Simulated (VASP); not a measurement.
## Geometry relaxation of Si11C12 (part 1 of 6)

The run: geometry relaxation of Si11C12 (defect cell, 23 atoms in the cell). Method and program: Kohn-Sham DFT of a periodic cell, PBEsol, VASP PAW PBE potentials, recommended, spin-polarised (VASP 6.6.1).

The structure derives from an entry of the Crystallography Open Database. It belongs to a series of runs on one base structure; here: atoms moved at random by about 0.05 A.

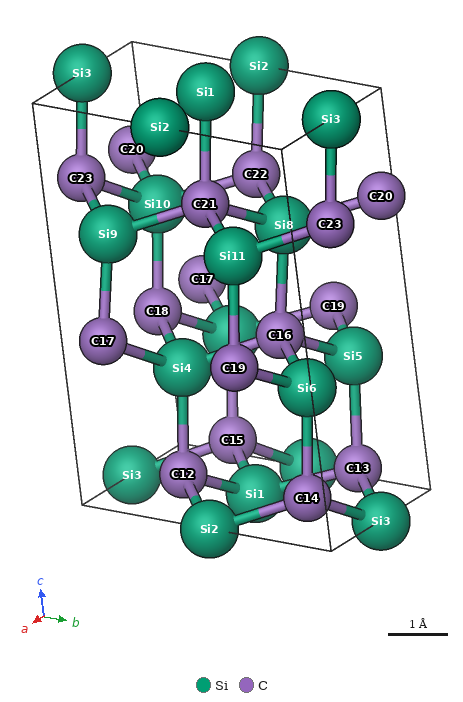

*The structure as given in the input (ball-and-stick view of the reduced cell, seen slightly off an axis; atoms are numbered from 1 in the order of the input). An atom can appear more than once, as a periodic image.*

Near neighbours in the periodic cell (some may lie outside the picture): Si has 4 C at 1.78 to 1.99 Å; C has 3 Si at 1.83 to 1.96 Å; C has 4 Si at 1.78 to 1.99 Å.

INCAR
```
  PREC = Accurate
  ENCUT = 450
  EDIFF = 1E-5
  ISMEAR = 0
  SIGMA = 0.03
  LREAL = Auto
  LASPH = True
  NELM = 120
  ALGO = Normal
  ISIF = 2
  LWAVE = False
  LCHARG = False
  ISPIN = 2
  MAGMOM = 0 0 0 0 0 0 0 0 0 0 0 0.6 -0.6 0.6 0 0 0 0 0 0.6 0 0 0
  LORBIT = 11
  NUPDOWN = 0
  GGA = PS
  IBRION = 2
  NSW = 60
  EDIFFG = -0.03
  ISYM = 0
  KPAR = 4
```

KPOINTS
```
regular mesh
0
Gamma
  2 3 3
```

POSCAR
```
Si11C12
1.0
    0.0000000000      6.5370000000      6.5370000000
    4.3580000000      0.0000000000      4.3580000000
    4.3580000000      4.3580000000      0.0000000000
Si C
11 12
Direct
    0.0075300000     -0.0136740000      0.5002520000
   -0.0014370000      0.5069140000      0.0045750000
   -0.0020240000      0.4976000000      0.5039870000
    0.3301120000      0.0050660000      0.0011350000
    0.3387500000     -0.0051270000      0.4919240000
    0.3366120000      0.4987120000      0.0007720000
    0.3355310000      0.4966130000      0.5017990000
    0.6718930000      0.0054580000     -0.0008420000
    0.6677470000     -0.0010230000      0.5028510000
    0.6661360000      0.5002430000      0.0023800000
    0.6694630000      0.4910120000      0.5084270000
    0.0823670000      0.1216340000      0.1329910000
    0.0792140000      0.1262370000      0.6329700000
    0.0815490000      0.6219710000      0.1318840000
    0.0930540000      0.6327610000      0.6147550000
    0.4160960000      0.1149960000      0.1285650000
    0.4222840000      0.1296570000      0.6054740000
    0.4192470000      0.6279560000      0.1234880000
    0.4129370000      0.6282680000      0.6336280000
    0.7502860000      0.1221550000      0.1280290000
    0.7494680000      0.1184260000      0.6260330000
    0.7481990000      0.6285180000      0.1233720000
    0.7560480000      0.6168430000      0.6232990000
```

Hardware: 4 threads of Intel Xeon @ 2.50GHz (Skylake/Cascade Lake), 64 GiB of memory available, shared host.

Run as:
```bash
cat potpaw_PBE.64/Si/POTCAR potpaw_PBE.64/C/POTCAR > POTCAR
mpirun -np 4 vasp_std > vasp.out
```

OSZICAR
```
N       E                     dE             d eps       ncg     rms          rms(c)
DAV:   1     0.258752451001E+03    0.25875E+03   -0.38719E+04  2368   0.125E+03
DAV:   2    -0.167240426901E+03   -0.42599E+03   -0.40889E+03  3092   0.230E+02
DAV:   3    -0.193568011742E+03   -0.26328E+02   -0.26054E+02  2832   0.574E+01
DAV:   4    -0.194181424611E+03   -0.61341E+00   -0.61167E+00  2920   0.957E+00
DAV:   5    -0.194197097842E+03   -0.15673E-01   -0.15661E-01  2853   0.154E+00    0.286E+01
DAV:   6    -0.177319461643E+03    0.16878E+02   -0.57247E+01  2661   0.224E+01    0.133E+01
DAV:   7    -0.176696907438E+03    0.62255E+00   -0.74241E+00  2917   0.847E+00    0.598E+00
DAV:   8    -0.176565129435E+03    0.13178E+00   -0.18597E+00  3098   0.408E+00    0.326E+00
DAV:   9    -0.176494234734E+03    0.70895E-01   -0.56073E-01  2874   0.224E+00    0.724E-01
DAV:  10    -0.176490927679E+03    0.33071E-02   -0.62694E-02  2816   0.102E+00    0.422E-01
DAV:  11    -0.176490997293E+03   -0.69614E-04   -0.15211E-02  2800   0.423E-01    0.260E-01
DAV:  12    -0.176490947843E+03    0.49450E-04   -0.19999E-03  2976   0.166E-01    0.134E-01
DAV:  13    -0.176491028689E+03   -0.80846E-04   -0.45606E-04  3040   0.762E-02    0.561E-02
DAV:  14    -0.176491028957E+03   -0.26779E-06   -0.12857E-04  2778   0.337E-02    0.190E-02
DAV:  15    -0.176491031866E+03   -0.29095E-05   -0.36832E-05  1726   0.193E-02
   1 F= -.17649103E+03 E0= -.17648961E+03  d E =-.176491E+03  mag=    -0.0001
       N       E                     dE             d eps       ncg     rms          rms(c)
DAV:   1    -0.177105992153E+03   -0.61496E+00   -0.20271E+02  2366   0.609E+01    0.491E+00
DAV:   2    -0.177419478679E+03   -0.31349E+00   -0.57273E+00  2808   0.933E+00    0.231E+00
DAV:   3    -0.177315828367E+03    0.10365E+00   -0.26613E-01  2784   0.213E+00    0.149E+00
DAV:   4    -0.177286516777E+03    0.29312E-01   -0.16927E-01  2896   0.148E+00    0.699E-01
DAV:   5    -0.177282676578E+03    0.38402E-02   -0.52868E-02  2896   0.782E-01    0.304E-01
DAV:   6    -0.177282772227E+03   -0.95648E-04   -0.74408E-03  2768   0.321E-01    0.159E-01
DAV:   7    -0.177282813587E+03   -0.41360E-04   -0.12497E-03  2866   0.128E-01    0.750E-02
DAV:   8    -0.177282783045E+03    0.30542E-04   -0.30491E-04  2992   0.557E-02    0.351E-02
DAV:   9    -0.177282776701E+03    0.63438E-05   -0.11943E-04  2754   0.356E-02    0.152E-02
DAV:  10    -0.177282775608E+03    0.10932E-05   -0.19305E-05  1350   0.164E-02
   2 F= -.17728278E+03 E0= -.17728119E+03  d E =-.791744E+00  mag=     0.0000
       N       E                     dE             d eps       ncg     rms          rms(c)
DAV:   1    -0.177469372591E+03   -0.18660E+00   -0.19760E+01  2392   0.191E+01    0.131E+00
DAV:   2    -0.177490612389E+03   -0.21240E-01   -0.47109E-01  2944   0.262E+00    0.685E-01
DAV:   3    -0.177480830621E+03    0.97818E-02   -0.28547E-02  2864   0.671E-01    0.417E-01
DAV:   4    -0.177478351772E+03    0.24788E-02   -0.17961E-02  2896   0.474E-01    0.222E-01
DAV:   5    -0.177477967435E+03    0.38434E-03   -0.49069E-03  2874   0.243E-01    0.953E-02
DAV:   6    -0.177477991302E+03   -0.23867E-04   -0.70173E-04  2800   0.977E-02    0.514E-02
DAV:   7    -0.177477988568E+03    0.27342E-05   -0.11726E-04  2842   0.402E-02    0.235E-02
DAV:   8    -0.177477985055E+03    0.35131E-05   -0.16378E-05  1374   0.174E-02
   3 F= -.17747799E+03 E0= -.17747631E+03  d E =-.986953E+00  mag=     0.0000
       N       E                     dE             d eps       ncg     rms          rms(c)
DAV:   1    -0.177726450530E+03   -0.24846E+00   -0.35211E+01  2376   0.247E+01    0.151E+00
DAV:   2    -0.177735142129E+03   -0.86916E-02   -0.57393E-01  2784   0.279E+00    0.809E-01
DAV:   3    -0.177725190930E+03    0.99512E-02   -0.81905E-02  2768   0.930E-01    0.491E-01
DAV:   4    -0.177722091754E+03    0.30992E-02   -0.27347E-02  2746   0.584E-01    0.192E-01
DAV:   5    -0.177722338050E+03   -0.24630E-03   -0.46693E-03  2832   0.242E-01    0.124E-01
DAV:   6    -0.177722315127E+03    0.22922E-04   -0.72368E-04  2874   0.893E-02    0.746E-02
DAV:   7    -0.177722311675E+03    0.34524E-05   -0.19921E-04  2842   0.493E-02    0.270E-02
DAV:   8    -0.177722306428E+03    0.52469E-05   -0.52141E-05  1828   0.246E-02
   4 F= -.17772231E+03 E0= -.17772065E+03  d E =-.244321E+00  mag=     0.0000
       N       E                     dE             d eps       ncg     rms          rms(c)
DAV:   1    -0.177766189701E+03   -0.43878E-01   -0.12592E+01  2360   0.148E+01    0.917E-01
DAV:   2    -0.177768415388E+03   -0.22257E-02   -0.21077E-01  2816   0.166E+00    0.501E-01
DAV:   3    -0.177764705976E+03    0.37094E-02   -0.33970E-02  2784   0.578E-01    0.303E-01
DAV:   4    -0.177763564936E+03    0.11410E-02   -0.96524E-03  2746   0.349E-01    0.123E-01
DAV:   5    -0.177763658826E+03   -0.93890E-04   -0.16761E-03  2816   0.144E-01    0.755E-02
DAV:   6    -0.177763657736E+03    0.10902E-05   -0.24370E-04  2866   0.522E-02    0.414E-02
DAV:   7    -0.177763658098E+03   -0.36170E-06   -0.58532E-05  2348   0.271E-02
   5 F= -.17776366E+03 E0= -.17776206E+03  d E =-.285673E+00  mag=     0.0000
       N       E                     dE             d eps       ncg     rms          rms(c)
DAV:   1    -0.177897200997E+03   -0.13354E+00   -0.36240E+01  2376   0.246E+01    0.163E+00
DAV:   2    -0.177918826407E+03   -0.21625E-01   -0.78553E-01  2800   0.317E+00    0.104E+00
DAV:   3    -0.177903389471E+03    0.15437E-01   -0.17477E-01  2784   0.116E+00    0.653E-01
DAV:   4    -0.177898002044E+03    0.53874E-02   -0.40998E-02  2682   0.731E-01    0.235E-01
DAV:   5    -0.177898133162E+03   -0.13112E-03   -0.77814E-03  2896   0.329E-01    0.148E-01
DAV:   6    -0.177898130645E+03    0.25171E-05   -0.11419E-03  2768   0.125E-01    0.806E-02
DAV:   7    -0.177898143877E+03   -0.13233E-04   -0.19066E-04  2736   0.535E-02    0.279E-02
DAV:   8    -0.177898140482E+03    0.33954E-05   -0.31671E-05  1710   0.211E-02
   6 F= -.17789814E+03 E0= -.17789705E+03  d E =-.134482E+00  mag=    -0.0000
       N       E                     dE             d eps       ncg     rms          rms(c)
DAV:   1    -0.177898289459E+03   -0.14558E-03   -0.41469E-02  2460   0.838E-01    0.594E-02
DAV:   2    -0.177898320907E+03   -0.31448E-04   -0.11452E-03  2960   0.112E-01    0.434E-02
DAV:   3    -0.177898290042E+03    0.30865E-04   -0.29896E-04  2864   0.460E-02    0.227E-02
DAV:   4    -0.177898284711E+03    0.53311E-05   -0.42262E-05  2122   0.246E-02
   7 F= -.17789828E+03 E0= -.17789725E+03  d E =-.134627E+00  mag=     0.0000
       N       E                     dE             d eps       ncg     rms          rms(c)
DAV:   1    -0.177948645439E+03   -0.50355E-01   -0.11719E+01  2360   0.145E+01    0.104E+00
DAV:   2    -0.177954306635E+03   -0.56612E-02   -0.44963E-01  2992   0.209E+00    0.754E-01
DAV:   3    -0.177944014245E+03    0.10292E-01   -0.11456E-01  3034   0.896E-01    0.354E-01
DAV:   4    -0.177941923381E+03    0.20909E-02   -0.13317E-02  2640   0.428E-01    0.127E-01
DAV:   5    -0.177941974044E+03   -0.50663E-04   -0.26654E-03  2890   0.186E-01    0.782E-02
DAV:   6    -0.177941974181E+03   -0.13710E-06   -0.32717E-04  2992   0.699E-02    0.411E-02
DAV:   7    -0.177941976924E+03   -0.27432E-05   -0.64598E-05  2522   0.323E-02
   8 F= -.17794198E+03 E0= -.17794181E+03  d E =-.436922E-01  mag=    -0.0000
       N       E                     dE             d eps       ncg     rms          rms(c)
DAV:   1    -0.177942116698E+03   -0.14252E-03   -0.36099E-02  2436   0.805E-01    0.584E-02
DAV:   2    -0.177942139193E+03   -0.22495E-04   -0.13618E-03  2992   0.115E-01    0.409E-02
DAV:   3    -0.177942108307E+03    0.30885E-04   -0.32302E-04  2986   0.482E-02    0.202E-02
DAV:   4    -0.177942102731E+03    0.55763E-05   -0.37985E-05  2074   0.232E-02
   9 F= -.17794210E+03 E0= -.17794197E+03  d E =-.438180E-01  mag=    -0.0000
       N       E                     dE             d eps       ncg     rms          rms(c)
DAV:   1    -0.177964744803E+03   -0.22636E-01   -0.39841E+00  2360   0.852E+00    0.611E-01
DAV:   2    -0.177966117858E+03   -0.13731E-02   -0.15503E-01  2976   0.115E+00    0.410E-01
DAV:   3    -0.177962791925E+03    0.33259E-02   -0.35874E-02  2960   0.509E-01    0.196E-01
DAV:   4    -0.177962388653E+03    0.40327E-03   -0.33851E-03  2752   0.219E-01    0.768E-02
DAV:   5    -0.177962404942E+03   -0.16289E-04   -0.77788E-04  2864   0.911E-02    0.380E-02
DAV:   6    -0.177962406484E+03   -0.15415E-05   -0.89781E-05  2730   0.335E-02
  10 F= -.17796241E+03 E0= -.17796240E+03  d E =-.203038E-01  mag=     0.0000
       N       E                     dE             d eps       ncg     rms          rms(c)
DAV:   1    -0.177962733243E+03   -0.32830E-03   -0.69214E-02  2372   0.112E+00    0.819E-02
DAV:   2    -0.177962764291E+03   -0.31048E-04   -0.27369E-03  2992   0.152E-01    0.548E-02
DAV:   3    -0.177962705868E+03    0.58423E-04   -0.61785E-04  2944   0.674E-02    0.267E-02
DAV:   4    -0.177962699433E+03    0.64353E-05   -0.60234E-05  2608   0.292E-02
  11 F= -.17796270E+03 E0= -.17796269E+03  d E =-.205967E-01  mag=    -0.0000
       N       E                     dE             d eps       ncg     rms          rms(c)
DAV:   1    -0.177972760242E+03   -0.10054E-01   -0.29520E+00  2392   0.724E+00    0.456E-01
DAV:   2    -0.177974551141E+03   -0.17909E-02   -0.62686E-02  2960   0.884E-01    0.267E-01
DAV:   3    -0.177973504893E+03    0.10462E-02   -0.94038E-03  2912   0.293E-01    0.157E-01
DAV:   4    -0.177973148554E+03    0.35634E-03   -0.25733E-03  2682   0.181E-01    0.634E-02
DAV:   5    -0.177973166102E+03   -0.17549E-04   -0.41064E-04  2864   0.757E-02    0.372E-02
DAV:   6    -0.177973166596E+03   -0.49378E-06   -0.73097E-05  2672   0.313E-02
  12 F= -.17797317E+03 E0= -.17797317E+03  d E =-.104672E-01  mag=    -0.0000
       N       E                     dE             d eps       ncg     rms          rms(c)
DAV:   1    -0.177973264080E+03   -0.97978E-04   -0.34782E-02  2404   0.787E-01    0.508E-02
DAV:   2    -0.177973290280E+03   -0.26200E-04   -0.72628E-04  2960   0.956E-02    0.299E-02
DAV:   3    -0.177973278547E+03    0.11733E-04   -0.10508E-04  2400   0.311E-02    0.180E-02
DAV:   4    -0.177973274574E+03    0.39726E-05   -0.29752E-05  1556   0.202E-02
  13 F= -.17797327E+03 E0= -.17797327E+03  d E =-.105751E-01  mag=    -0.0000
       N       E                     dE             d eps       ncg     rms          rms(c)
DAV:   1    -0.177977563403E+03   -0.42849E-02   -0.15421E+00  2376   0.517E+00    0.343E-01
DAV:   2    -0.177978369994E+03   -0.80659E-03   -0.36930E-02  2944   0.653E-01    0.195E-01
DAV:   3    -0.177977728616E+03    0.64138E-03   -0.58782E-03  2848   0.231E-01    0.115E-01
DAV:   4    -0.177977519218E+03    0.20940E-03   -0.12661E-03  2720   0.132E-01    0.467E-02
DAV:   5    -0.177977530934E+03   -0.11715E-04   -0.24982E-04  2864   0.573E-02    0.276E-02
DAV:   6    -0.177977530376E+03    0.55830E-06   -0.27865E-05  1534   0.210E-02
  14 F= -.17797753E+03 E0= -.17797753E+03  d E =-.425580E-02  mag=     0.0000
       N       E                     dE             d eps       ncg     rms          rms(c)
DAV:   1    -0.177977556422E+03   -0.25488E-04   -0.82468E-03  2360   0.377E-01    0.247E-02
DAV:   2    -0.177977559513E+03   -0.30913E-05   -0.20287E-04  2928   0.474E-02    0.140E-02
DAV:   3    -0.177977555715E+03    0.37982E-05   -0.32274E-05  1396   0.173E-02
  15 F= -.17797756E+03 E0= -.17797756E+03  d E =-.428114E-02  mag=    -0.0000
       N       E                     dE             d eps       ncg     rms          rms(c)
DAV:   1    -0.177980269532E+03   -0.27100E-02   -0.63535E-01  2360   0.332E+00    0.230E-01
DAV:   2    -0.177980349223E+03   -0.79691E-04   -0.17964E-02  2912   0.414E-01    0.127E-01
DAV:   3    -0.177980042373E+03    0.30685E-03   -0.33999E-03  2848   0.170E-01    0.693E-02
DAV:   4    -0.177979975374E+03    0.66999E-04   -0.42631E-04  2704   0.754E-02    0.287E-02
DAV:   5    -0.177979977691E+03   -0.23172E-05   -0.86309E-05  2468   0.311E-02
  16 F= -.17797998E+03 E0= -.17797998E+03  d E =-.242198E-02  mag=    -0.0000
       N       E                     dE             d eps       ncg     rms          rms(c)
DAV:   1    -0.177980058771E+03   -0.83397E-04   -0.20733E-02  2360   0.600E-01    0.427E-02
DAV:   2    -0.177980062178E+03   -0.34067E-05   -0.60596E-04  2912   0.755E-02    0.242E-02
DAV:   3    -0.177980051956E+03    0.10222E-04   -0.11520E-04  2528   0.315E-02    0.136E-02
DAV:   4    -0.177980049890E+03    0.20664E-05   -0.14273E-05  1458   0.146E-02
  17 F= -.17798005E+03 E0= -.17798005E+03  d E =-.249417E-02  mag=    -0.0000
       N       E                     dE             d eps       ncg     rms          rms(c)
DAV:   1    -0.177980999752E+03   -0.94780E-03   -0.37392E-01  2360   0.260E+00    0.160E-01
DAV:   2    -0.177981183951E+03   -0.18420E-03   -0.76085E-03  2976   0.315E-01    0.879E-02
DAV:   3    -0.177981053742E+03    0.13021E-03   -0.91536E-04  2928   0.979E-02    0.526E-02
DAV:   4    -0.177981010036E+03    0.43706E-04   -0.33417E-04  2682   0.641E-02    0.209E-02
DAV:   5    -0.177981010779E+03   -0.74272E-06   -0.48679E-05  1924   0.268E-02
  18 F= -.17798101E+03 E0= -.17798101E+03  d E =-.960889E-03  mag=    -0.0000
       N       E                     dE             d eps       ncg     rms          rms(c)
DAV:   1    -0.177981027575E+03   -0.17539E-04   -0.54189E-03  2360   0.312E-01    0.183E-02
DAV:   2    -0.177981029453E+03   -0.18778E-05   -0.10245E-04  2928   0.368E-02    0.975E-03
DAV:   3    -0.177981027469E+03    0.19834E-05   -0.10578E-05  1306   0.111E-02
  19 F= -.17798103E+03 E0= -.17798103E+03  d E =-.977580E-03  mag=    -0.0000
       N       E                     dE             d eps       ncg     rms          rms(c)
DAV:   1    -0.177981208424E+03   -0.17897E-03   -0.70634E-02  2360   0.115E+00    0.705E-02
DAV:   2    -0.177981266249E+03   -0.57825E-04   -0.15427E-03  2944   0.140E-01    0.388E-02
DAV:   3    -0.177981243152E+03    0.23097E-04   -0.15869E-04  2864   0.408E-02    0.242E-02
DAV:   4    -0.177981234430E+03    0.87223E-05   -0.58170E-05  2452   0.271E-02
  20 F= -.17798123E+03 E0= -.17798123E+03  d E =-.206961E-03  mag=     0.0000
       N       E                     dE             d eps       ncg     rms          rms(c)
DAV:   1    -0.177981259304E+03   -0.16152E-04   -0.50535E-03  2360   0.306E-01    0.175E-02
DAV:   2    -0.177981263240E+03   -0.39360E-05   -0.11778E-04  2944   0.382E-02    0.994E-03
DAV:   3    -0.177981261399E+03    0.18405E-05   -0.11592E-05  1270   0.112E-02
  21 F= -.17798126E+03 E0= -.17798126E+03  d E =-.233930E-03  mag=    -0.0000
```

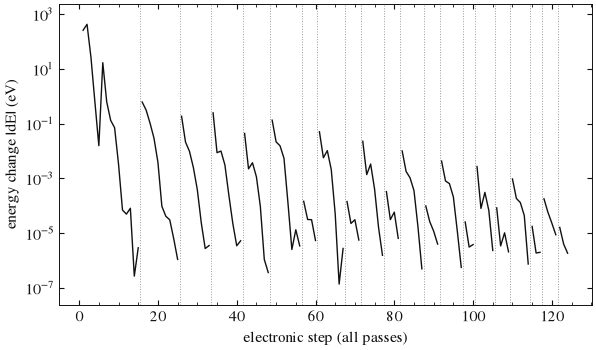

*Convergence of the self-consistent field: energy change |dE| against the electronic step. Each stretch between dotted lines is the SCF of one geometry step of a relaxation.*

The 21 ionic steps take 3 to 15 electronic steps each. The density is held fixed in the first few steps, and dE rises again when its update begins.

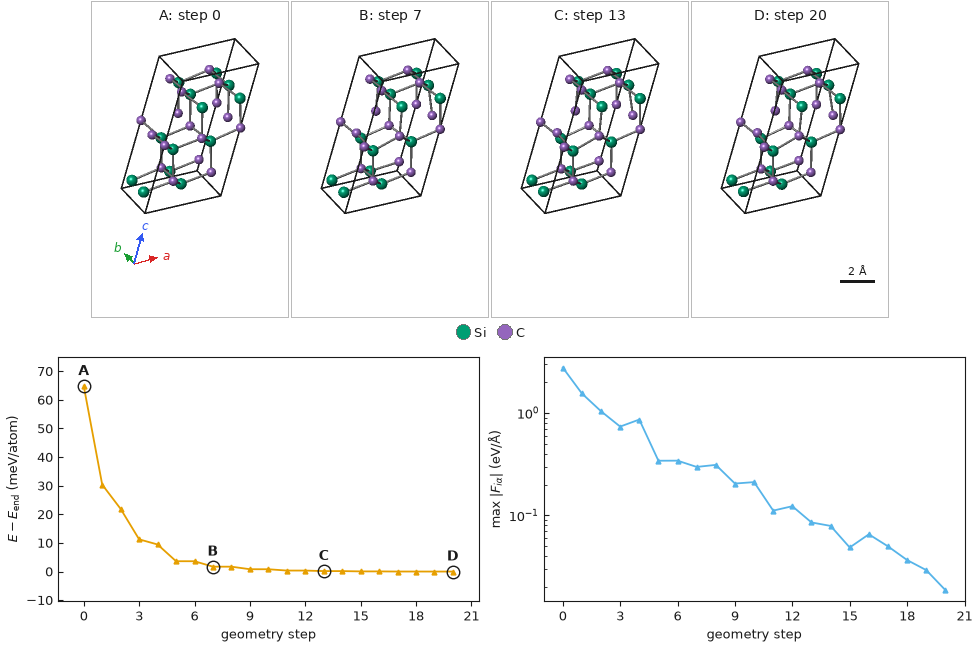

*Frames of the relaxation (ball-and-stick view of the reduced cell (origin shifted), seen at an oblique angle) above the curves, on which the letters mark them (steps are counted from 0).*

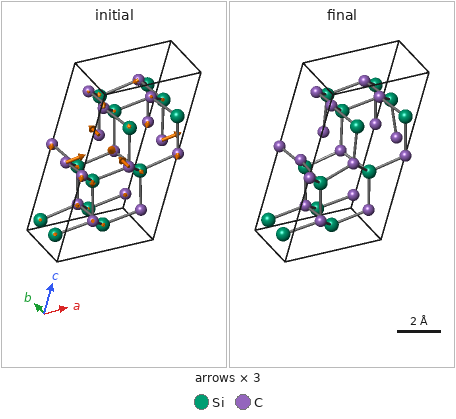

*Before (left) and after (right) the relaxation, at one scale (ball-and-stick view of the reduced cell (origin shifted), seen at an oblique angle). The orange arrows give the displacements, magnified 3 times.*

C13 moves most: 0.33 Å. Largest moves by element: C 0.33 Å, Si 0.11 Å. The cell doesn't change. Distances before and after: Si4–C17 1.991 → 1.878 Å, Si1–C21 1.948 → 1.846 Å, Si2–C12 1.939 → 1.840 Å, Si1–C15 1.780 → 1.873 Å. Among the angles that change: C13–Si3–C14 110.4° → 88.6°, C12–Si2–C14 108.7° → 89.2°, Si1–C13–Si5 104.4° → 117.2°. Over 20 geometry steps the energy falls by 64.8 meV per atom. The largest force component goes from 2.8 to 0.019 eV/Å. (Atoms are counted from 1 in the order of the input.)

Parts of OUTCAR
```
PREC = Accurate
   ENCUT = 450
   EDIFF = 1E-5
   ISMEAR = 0
   LREAL = Auto
   LASPH = True
   NELM = 120
   ISIF = 2
   ISPIN = 2
   LORBIT = 11
   NUPDOWN = 0
   GGA = PS
   IBRION = 2
   NSW = 60
   EDIFFG = -0.03
   ISYM = 0
```

The PBEsol relaxation behind this (23 atoms in its input) took 26 min of wall time on 4 MPI ranks of Intel Xeon Platinum 8259CL (Skylake/Cascade Lake). The machine was shared with other jobs, which can slow a run.
